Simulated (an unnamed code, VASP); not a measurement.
**Mg4Zr4Cd2MoPb4: VASP beside the unnamed code**

Wanted: the spread between two codes on one cell, functional and k mesh. The structure shown is the end of the VASP relaxation below.

Method: plane waves, with VASP 6.6.1 beside it; single point at PBE, in the unnamed code.

### 1. The starting structure

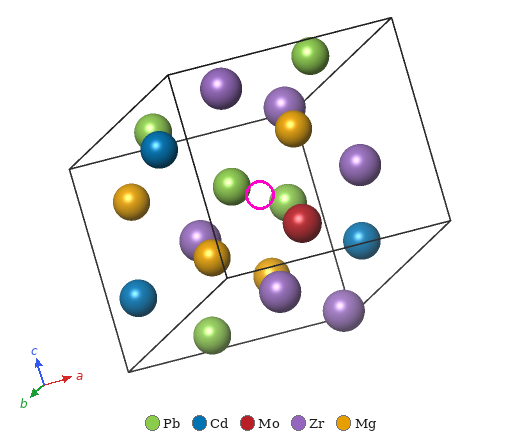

The starting structure, seen from a free direction (lead green, cadmium blue, molybdenum red, zirconium purple, magnesium orange). A ring marks the centre wherever it is empty. Some periodic images of atoms are drawn too.

The cell holds 15 atoms: 4 Pb, 2 Cd, 1 Mo, 4 Zr and 4 Mg. Cell: a = 8.283 Å, b = 8.283 Å, c = 8.283 Å, α = 132.7°, β = 105.3°, γ = 93.3°. It derives from MgZrCdPb. As first built, before any earlier steps moved the atoms: sites of the Mg3Zr structure (space group 25) filled with other elements, volume scaled by an estimate. Nearest the centre at fractional (0.658, 0.408, 0.250): Mo7 at 1.68 Å, Pb1 at 2.56 Å, Mg14 at 2.59 Å, Mg12 at 2.60 Å, Pb2 at 2.67 Å, Zr8 at 3.51 Å, Zr10 at 3.51 Å, Zr11 at 3.66 Å.

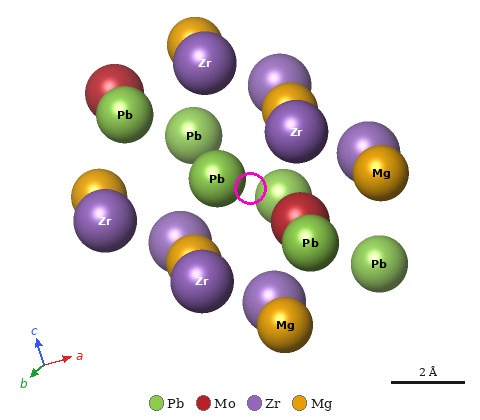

The atoms within 5 Å of the centre. A ring marks the centre wherever it is empty.

As a file:

```xyz
15
Lattice="-3.3218 5.0237 5.6863 3.3218 -5.0237 5.6863 3.3218 5.0237 -5.6863" Properties=species:S:1:pos:R:3 pbc="T T T"
Pb    0.0017    2.5102    2.0784
Pb    0.0522    2.5109    7.3041
Pb   -0.0566    7.5307    1.6190
Pb    3.3140    2.5095    2.0782
Cd    1.6584    2.5086   -0.9465
Cd    4.9812    2.5061   -1.0383
Mo    1.6585    7.5276   -0.7838
Zr    1.6598   -0.0718    0.8426
Zr    1.6589   -0.0643    6.6356
Zr    1.6572    5.0892    0.8406
Zr    4.9797    0.0578    0.9557
Mg    3.2826    5.0457   -1.7849
Mg    0.0355   -0.0294    9.5913
Mg   -0.0407    4.9944    3.9047
Mg    3.3561    0.0225    3.9017
```

### 2. VASP: relaxation, PBE

This run makes the geometry at which the two programs are then compared.

Lines of VASP's logs that name or quote its potential files are left out.

Input file INCAR:

```
SYSTEM = Mg4Zr4Cd2MoPb4
PREC = Normal
ENCUT = 280
EDIFF = 1E-05
NELM = 120
ISMEAR = 1
SIGMA = 0.15
LREAL = Auto
ALGO = Fast
GGA = PE
NBANDS = 66
LORBIT = 11
LWAVE = .FALSE.
LCHARG = .FALSE.
KPAR = 3
IBRION = 2
NSW = 50
ISIF = 2
EDIFFG = -0.04
POTIM = 0.4
MAXMIX = 40
ISYM = 0
```

Input file POSCAR:

```
Mg4Zr4Cd2MoPb4
1.0
   -3.3218070963      5.0237419559      5.6863168110
    3.3218070963     -5.0237419559      5.6863168110
    3.3218070963      5.0237419559     -5.6863168110
Pb Cd Mo Zr Mg
4 2 1 4 4
Direct
    0.4036137912      0.1530186707      0.2526758204
    0.9039843637      0.6482591723      0.2478791173
    0.9031950949      0.1504219022      0.7495402944
    0.4024152411      0.6532441245      0.7509420351
    0.1567118568      0.1548191083      0.4974586915
    0.1574487476      0.6591724512      0.0018818412
    0.6573863609      0.1555444497     -0.0028658183
    0.0934622486      0.3400566747      0.2517462186
    0.5850483920      0.8306468542      0.2380781187
    0.5899233700      0.3382271372      0.7491543006
    0.0862383294      0.8448274224      0.7541620313
    0.3540562352      0.3589185211      0.0074368727
    0.8486168055      0.8503500087     -0.0048279426
    0.8479582426      0.3507295231      0.4978850738
    0.3495494816      0.8512131742      0.4979025455
```

Input file KPOINTS:

```
Automatic mesh
0
Gamma
3 3 3
0 0 0
```

PAW data sets: Pb, Cd, Mo, Zr_sv and Mg (PBE family, release 64).

Run with:

```console
mpirun -np 3 vasp_std
```

Numbers of over 12 decimals in the logs are rounded to 6 here.

Log:

```text
[banner, memory and clock lines left out]
running    3 mpi-ranks, on    1 nodes
 distrk:  each k-point on    1 cores,    3 groups
 distr:  one band on    1 cores,    1 groups

 POSCAR found type information on POSCAR PbCdMoZrMg
 POSCAR found :  5 types and      15 ions
 LDA part: xc-table for (Slater+PW92), standard interpolation
 POSCAR, INCAR and KPOINTS ok, starting setup
 FFT: planning ... GRIDC
 FFT: planning ... GRID_SOFT
 FFT: planning ... GRID
 WAVECAR not read
 entering main loop
       N       E                     dE             d eps       ncg     rms          rms(c)
DAV:   1     0.554441209598E+03    0.55444E+03   -0.33532E+04  2016   0.856E+02
DAV:   2    -0.101600705094E+02   -0.56460E+03   -0.54598E+03  2100   0.270E+02
DAV:   3    -0.614091744267E+02   -0.51249E+02   -0.50116E+02  2624   0.628E+01
DAV:   4    -0.667166343130E+02   -0.53075E+01   -0.52641E+01  3016   0.166E+01
DAV:   5    -0.670751274435E+02   -0.35849E+00   -0.35829E+00  2632   0.356E+00    0.196E+01
RMM:   6    -0.642358300531E+02    0.28393E+01   -0.78381E+00  1996   0.868E+00    0.976E+00
RMM:   7    -0.677294566005E+02   -0.34936E+01   -0.75466E+00  2464   0.505E+00    0.137E+01
RMM:   8    -0.636143440347E+02    0.41151E+01   -0.24553E+00  2216   0.339E+00    0.381E+00
RMM:   9    -0.636387311301E+02   -0.24387E-01   -0.11310E+00  2475   0.201E+00    0.227E+00
RMM:  10    -0.635836689508E+02    0.55062E-01   -0.24160E-01  2476   0.130E+00    0.917E-01
RMM:  11    -0.635815166859E+02    0.21523E-02   -0.62733E-02  2639   0.611E-01    0.854E-01
RMM:  12    -0.635744355000E+02    0.70812E-02   -0.29754E-02  2942   0.353E-01    0.240E-01
RMM:  13    -0.635747111212E+02   -0.27562E-03   -0.78861E-03  2995   0.201E-01    0.118E-01
RMM:  14    -0.635750028477E+02   -0.29173E-03   -0.32266E-03  3073   0.120E-01    0.914E-02
RMM:  15    -0.635750517596E+02   -0.48912E-04   -0.13214E-03  3091   0.809E-02    0.228E-02
RMM:  16    -0.635751073964E+02   -0.55637E-04   -0.66290E-04  2935   0.542E-02    0.158E-02
RMM:  17    -0.635751297835E+02   -0.22387E-04   -0.26452E-04  2679   0.383E-02    0.108E-02
RMM:  18    -0.635751424830E+02   -0.12700E-04   -0.13218E-04  2301   0.288E-02    0.748E-03
RMM:  19    -0.635751479900E+02   -0.55069E-05   -0.68276E-05  2052   0.237E-02
   1 F= -.63575148E+02 E0= -.63567711E+02  d E =-.635751E+02
[... from here on, the cycles between the ionic steps are left out ...]
   2 F= -.63813759E+02 E0= -.63806246E+02  d E =-.238611E+00
   8 F= -.64408902E+02 E0= -.64410293E+02  d E =-.771681E-01
[...]
WARNING in EDDRMM: call to ZHEGV failed, returncode =   8  4     46
   9 F= -.64409554E+02 E0= -.64410837E+02  d E =-.778201E-01
  10 F= -.64422081E+02 E0= -.64423986E+02  d E =-.125269E-01
  11 F= -.64424442E+02 E0= -.64426722E+02  d E =-.148882E-01
  12 F= -.64433633E+02 E0= -.64436572E+02  d E =-.919027E-02
[...]
WARNING in EDDRMM: call to ZHEGV failed, returncode =   8  4     41
  13 F= -.64434875E+02 E0= -.64438102E+02  d E =-.104328E-01
  14 F= -.64438987E+02 E0= -.64442386E+02  d E =-.411190E-02
[...]
WARNING in EDDRMM: call to ZHEGV failed, returncode =   6  3     45
  15 F= -.64440402E+02 E0= -.64443946E+02  d E =-.552664E-02
  16 F= -.64443447E+02 E0= -.64446918E+02  d E =-.304486E-02
[...]
WARNING in EDDRMM: call to ZHEGV failed, returncode =   6  3     49
  17 F= -.64443952E+02 E0= -.64447386E+02  d E =-.355058E-02
 curvature:  -5.36 expect dE=-0.256E-02 dE for cont linesearch -0.738E-05
 trial: gam= 0.52718 g(F)=  0.478E-03 g(S)=  0.000E+00 ort = 0.519E-04 (trialstep = 0.426E+01)
 search vector abs. value=  0.108E-02
 bond charge predicted
       N       E                     dE             d eps       ncg     rms          rms(c)
DAV:   1    -0.644435273016E+02    0.42340E-03   -0.13557E+00  1864   0.451E+00    0.192E-01
RMM:   2    -0.644451529401E+02   -0.16256E-02   -0.17662E-02  1986   0.513E-01    0.115E-01
RMM:   3    -0.644453824073E+02   -0.22947E-03   -0.27153E-03  2498   0.180E-01    0.108E-01
RMM:   4    -0.644454010135E+02   -0.18606E-04   -0.64095E-04  2761   0.787E-02    0.632E-02
RMM:   5    -0.644453978590E+02    0.31546E-05   -0.14674E-04  2445   0.388E-02    0.280E-02
RMM:   6    -0.644454020725E+02   -0.42135E-05   -0.52910E-05  1935   0.222E-02
  18 F= -.64445402E+02 E0= -.64448691E+02  d E =-.144958E-02
 trial-energy change:   -0.001450  1 .order   -0.001385   -0.002155   -0.000615
 step:   5.5452(harm=  5.9648)  dis= 0.01004  next Energy=   -64.445496 (dE=-0.154E-02)
 reached required accuracy - stopping structural energy minimisation
```

Parts of OUTCAR (step 2):

```text
ion  position               nearest neighbor table
   1  0.404  0.153  0.253-  10 3.08   8 3.08   9 3.09  11 3.11   5 3.23   6 3.24   4 3.32   4 3.32
                            14 3.35   7 3.36  12 3.40
   2  0.904  0.648  0.248-   8 3.09  10 3.10  11 3.10   9 3.13   7 3.23   3 3.31   6 3.33   3 3.34
                             5 3.35  15 3.36  13 3.42
   3  0.903  0.150  0.750-  11 3.04  10 3.10   8 3.10   9 3.16   7 3.23   2 3.31   2 3.34   5 3.34
                             6 3.36  12 3.40  14 3.40
   4  0.402  0.653  0.751-   9 3.03   8 3.08  10 3.11  11 3.14   6 3.25   5 3.26   1 3.32   1 3.32
                             7 3.34  13 3.36  15 3.40
   5  0.157  0.155  0.497-  15 3.06  13 3.10  14 3.11  12 3.12   1 3.23   8 3.25   4 3.26  10 3.26
                             6 3.30   3 3.34   2 3.35   6 3.35
   6  0.157  0.659  0.002-  15 3.05  12 3.07  13 3.09  14 3.11   9 3.22   1 3.24   4 3.25  11 3.27
                             5 3.30   2 3.33   5 3.35   3 3.36
   7  0.657  0.156  0.997-  13 3.05  14 3.08  15 3.08  12 3.09   2 3.23   3 3.23  10 3.24   8 3.29
                             4 3.34   1 3.36
   8  0.093  0.340  0.252-   1 3.08   4 3.08   2 3.09   3 3.10  13 3.19  14 3.20   5 3.25  11 3.27
                             7 3.29  11 3.37  12 3.39  15 3.40
   9  0.585  0.831  0.238-   4 3.03   1 3.09  12 3.11   2 3.13   3 3.16  15 3.20   6 3.22  10 3.28
                            10 3.37  13 3.40  14 3.44
  10  0.590  0.338  0.749-   1 3.08   2 3.10   3 3.10   4 3.11  15 3.17  12 3.19   7 3.24   5 3.26
                             9 3.28   9 3.37  14 3.40  13 3.41
  11  0.086  0.845  0.754-   3 3.04   2 3.10   1 3.11  13 3.13   4 3.14  14 3.20   6 3.27   8 3.27
                             8 3.37  12 3.43  15 3.44
  12  0.354  0.359  0.007-   6 3.07   7 3.09   9 3.11   5 3.12  10 3.19  15 3.28  15 3.36   8 3.39
                             3 3.40   1 3.40  11 3.43
  13  0.849  0.850  0.995-   7 3.05   6 3.09   5 3.10  11 3.13   8 3.19  14 3.31  14 3.33   4 3.36
                             9 3.40  10 3.41   2 3.42
  14  0.848  0.351  0.498-   7 3.08   5 3.11   6 3.11  11 3.20   8 3.20  13 3.31  13 3.33   1 3.35
                            10 3.40   3 3.40   9 3.44
  15  0.350  0.851  0.498-   6 3.05   5 3.06   7 3.08  10 3.17   9 3.20  12 3.28   2 3.36  12 3.36
                             4 3.40   8 3.40  11 3.44

 Found     14 irreducible k-points:

   k-points           NKPTS =     14   k-points in BZ     NKDIM =     14   number of bands    NBANDS=     66

   dimension x,y,z NGX =    36 NGY =   36 NGZ =   36
   dimension x,y,z NGXF=    72 NGYF=   72 NGZF=   72

   ENCUT  =  280.0 eV  20.58 Ry    4.54 a.u.  11.30 11.30 11.30*2*pi/ulx,y,z

   NELECT =     102.0000    total number of electrons

 k-points in reciprocal lattice and weights: Automatic mesh
   0.00000000  0.00000000  0.00000000       0.037
   0.33333333  0.00000000  0.00000000       0.074
   0.00000000 -0.33333333  0.33333333       0.074
  -0.00000000  0.33333333  0.00000000       0.074
  -0.33333333  0.00000000  0.33333333       0.074
   0.33333333  0.33333333  0.00000000       0.074
   0.33333333 -0.00000000  0.33333333       0.074
   0.00000000  0.33333333  0.33333333       0.074
   0.33333333  0.33333333  0.33333333       0.074
[...]
0.33333333 -0.33333333  0.33333333       0.074
  -0.33333333 -0.33333333  0.33333333       0.074

 average (electrostatic) potential at core
       1 -42.4650       2 -42.4259       3 -42.4262       4 -42.4652       5 -37.1219
       6 -37.1149       7 -38.3025       8 -79.1212       9 -79.4795      10 -79.1164
      11 -79.4790      12 -36.8134      13 -36.8191      14 -36.8180      15 -36.8116

 E-fermi :   4.8975

 k-point     1 :       0.0000    0.0000    0.0000
  band No.  band energies     occupation
    ...
     47       3.8781      2.00000
     48       3.9880      2.00000
     49       4.5808      2.01099
     50       4.8575      1.43426
     51       4.9242      0.70379
     52       5.2382     -0.00605
     53       5.2554     -0.00379
     54       5.3203     -0.00050
     55       5.4221     -0.00001
     56       5.4486     -0.00000
    ...

 k-point     2 :       0.3333    0.0000    0.0000
  band No.  band energies     occupation
    ...
     48       4.1429      2.00000
     49       4.4902      2.00084
     50       4.5694      2.00834
     51       4.7136      2.07092
     52       4.7995      1.88489
     53       5.1286     -0.05163
     54       5.2086     -0.01249
     55       5.4201     -0.00001
     56       5.6653     -0.00000
     57       5.7019     -0.00000
    ...

 k-point     3 :       0.0000   -0.3333    0.3333
  band No.  band energies     occupation
    ...
     48       4.1423      2.00000
     49       4.4894      2.00082
     50       4.5692      2.00829
     51       4.7153      2.07088
     52       4.7995      1.88494
     53       5.1314     -0.04990
     54       5.2086     -0.01248
     55       5.4193     -0.00001
     56       5.6646     -0.00000
     57       5.7010     -0.00000
    ...

  Total       -6.9996725    -12.5338220     -4.5793954     -0.0070313     -0.0048268      0.0017469
  in kB      -29.5457846    -52.9055618    -19.3297372     -0.0296791     -0.0203738      0.0073736
  external PRESSURE =     -33.9270279 kB  Pullay stress =       0.0000000 kB

  energy-cutoff  :      280.00
  volume of cell :      379.57
      direct lattice vectors                 reciprocal lattice vectors
    -3.321807096  5.023741956  5.686316811     0.000000000  0.099527405  0.087930380
     3.321807096 -5.023741956  5.686316811     0.150520480  0.000000000  0.087930380
     3.321807096  5.023741956 -5.686316811     0.150520480  0.099527405  0.000000000

 POSITION                                       TOTAL-FORCE (eV/Angst)
 -----------------------------------------------------------------------------------
      0.00168      2.51021      2.07837         0.014258     -0.001479      0.020373
      0.05223      2.51087      7.30406         0.005537     -0.025913     -0.024349
     -0.05665      7.53072      1.61904        -0.009818      0.008247     -0.023662
      3.31405      2.50951      2.07820        -0.008821      0.002720      0.016082
      1.65836      2.50862     -0.94646         0.003041      0.003505     -0.001226
      4.98116      2.50609     -1.03826        -0.001165      0.002969      0.005900
      1.65853      7.52756     -0.78380        -0.000944     -0.000736      0.000677
      1.65976     -0.07183      0.84265        -0.011333     -0.008962      0.003296
      1.65889     -0.06433      6.63557        -0.008127     -0.010162      0.005008
      1.65723      5.08916      0.84065         0.010145      0.019744      0.007515
      4.97970      0.05784      0.95565         0.007921      0.018879     -0.000386
      3.28263      5.04569     -1.78493         0.003632     -0.000198      0.000402
      0.03551     -0.02941      9.59127        -0.004665     -0.003547     -0.006128
     -0.04073      4.99436      3.90468         0.005851     -0.003601     -0.003741
      3.35611      0.02253      3.90166        -0.005513     -0.001466      0.000239
 -----------------------------------------------------------------------------------
    total drift:                                0.003043      0.011694      0.009728

  FREE ENERGIE OF THE ION-ELECTRON SYSTEM (eV)
  ---------------------------------------------------
  free  energy   TOTEN  =       -64.4454020725 eV

  energy  without entropy=      -64.4552679960  energy(sigma->0) =      -64.44869071

 reached required accuracy - stopping structural energy minimisation

 total charge
# of ion       s       p       d       tot
------------------------------------------
    1        1.633   1.761   0.101   3.495
    2        1.625   1.842   0.125   3.592
    3        1.625   1.842   0.124   3.591
    4        1.633   1.761   0.101   3.495
    5        0.605   0.257   9.454  10.316
    6        0.571   0.263   9.459  10.293
    7        0.365   0.245   4.281   4.891
    8        2.171   5.942   1.628   9.741
    9        2.163   5.933   1.608   9.704
   10        2.171   5.942   1.629   9.742
   11        2.163   5.934   1.607   9.704
   12        0.202   0.129   0.013   0.344
   13        0.202   0.129   0.013   0.344
   14        0.202   0.129   0.013   0.344
   15        0.202   0.130   0.013   0.345
--------------------------------------------------
tot         17.530  32.239  30.172  79.941

[... 3 further parts left out ...]
```

CONTCAR:

```
Mg4Zr4Cd2MoPb4
   1.00000000000000
    -3.3218070963000002    5.0237419559000003    5.6863168110000002
     3.3218070963000002   -5.0237419559000003    5.6863168110000002
     3.3218070963000002    5.0237419559000003   -5.6863168110000002
  Pb              Cd              Mo              Zr              Mg
     4     2     1     4     4
Direct
     0.4325867154429393    0.1830043773562492    0.2500873860008483
     0.8921491632921360    0.6501098848905135    0.2577620485956288
     0.8918762065994111    0.1338360218040130    0.7409867127202028
     0.4325022543535796    0.6815688135256480    0.7485973077724007
     0.1664531278722148    0.1663948612991645    0.4992937764042877
     0.1581297477761254    0.6584713697379626    0.9991901814457831
     0.6802793361243091    0.1807224428668743    0.9988409868127393
     0.0669452957203131    0.3239223255380414    0.2426786681616759
     0.5770655678702313    0.8331656933586448    0.2432941433342238
     0.5804291430962243    0.3233659261038533    0.7559578886746544
     0.0897871354300686    0.8335784013332997    0.7553036646727418
     0.3452349348152651    0.3371529193626576    0.9962877616995794
     0.8404371342272060    0.8487087724501076    0.0024179085147010
     0.8404160112268755    0.3372094138576342    0.4909457435711126
     0.3453167872530938    0.8482379710153425    0.5074050218194137
```

(Continued in part 2 of 2.)

[Lines on the potential files, build, host, timing and source positions are cut from VASP's logs without a mark.]

[Logs are printed without paths, hosts, clocks, repeated set-up lines and the standing remarks that a program may print on its own settings, such as how far it seeks lower states.]

[Hosts, paths, dates, database ids (printed as entryN), source tags and the programs' standing remarks are cut or masked in the printed files.]
